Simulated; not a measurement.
# Cu: the cost of one run

Program: an electronic-structure code. Level of theory: DFT PBE, scalar-relativistic, plane waves, PAW. These are calculated values, not measurements.

3 further runs of the same task are left out: 3 set aside as unsound or not needed. Runs told in other sessions of the task aren't counted.

## Step 1: The system as given

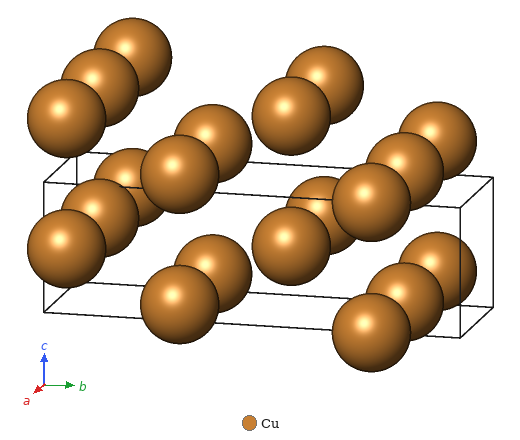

The starting structure, seen slightly off an axis (copper orange). 2×1×2 cells are drawn. The cell drawn here is the conventional one.

Structure file:

```cif
data_structure
_symmetry_space_group_name_H-M 'Cmcm'
_symmetry_Int_Tables_number 63
_cell_length_a 2.4773
_cell_length_b 8.0618
_cell_length_c 2.5142
_cell_angle_alpha 90.000
_cell_angle_beta 90.000
_cell_angle_gamma 90.000
_cell_volume 50.21
loop_
_atom_site_label
_atom_site_type_symbol
_atom_site_symmetry_multiplicity
_atom_site_Wyckoff_symbol
_atom_site_fract_x
_atom_site_fract_y
_atom_site_fract_z
_atom_site_occupancy
Cu1 Cu 4 c 0.00000 0.86596 0.25000 1
```

It goes back to an entry of the Materials Project, which need not be the stable form.

It is the result of an earlier relaxation at this level (volume 12.55 Å³/atom; gap on the mesh: none (metal)).

## Step 2: The scan

The energy is mapped over volume and the cell's shape.

The axes are (1) volume per atom: 5 values from 11.05 to 14.06 Å³; (2) stretch along a over the lengths across it, relative to the relaxed cell: 5 values from 0.923 to 1.083.

Nothing else is relaxed (fractional coordinates fixed). Energies count from the relaxed crystal. Points are written as (first, second).

## Step 3: Grid point (11.05 Å³, 0.923)

input.yaml

```yaml
crystal:
  lattice:
    - [1.1252408389, -3.9673338618, 0.0]
    - [1.1252408389, 3.9673338618, 0.0]
    - [0.0, 0.0, 2.4745721401]
  atoms:
    - { symbol: Cu, position: [0.1340351705, 0.8659648295, 0.25] }
    - { symbol: Cu, position: [0.8659648295, 0.1340351705, 0.75] }
basis:
  ecutwfc: 520.0
kpoints:
  mp_grid: { grid: [20, 20, 20] }
hamiltonian:
  xc: pbe
  pseudopotentials: { kind: paw, paw: { folder: soft_1 } }
scf:
  occupations: { method: gaussian, width: 0.15 }
output:
  forces: true
  stress: true
  eigenvalues: true
```

Started as:

```console
$ dft run input.yaml --threads 2 --pin off --max-ram 4096MiB --backend cpu --events-out ev --progress --plain --runs-dir out
```

What time and memory should one allow on 2 threads of Arm Neoverse V1, shared host?

About 25 s, with a peak of 0.84 GiB.
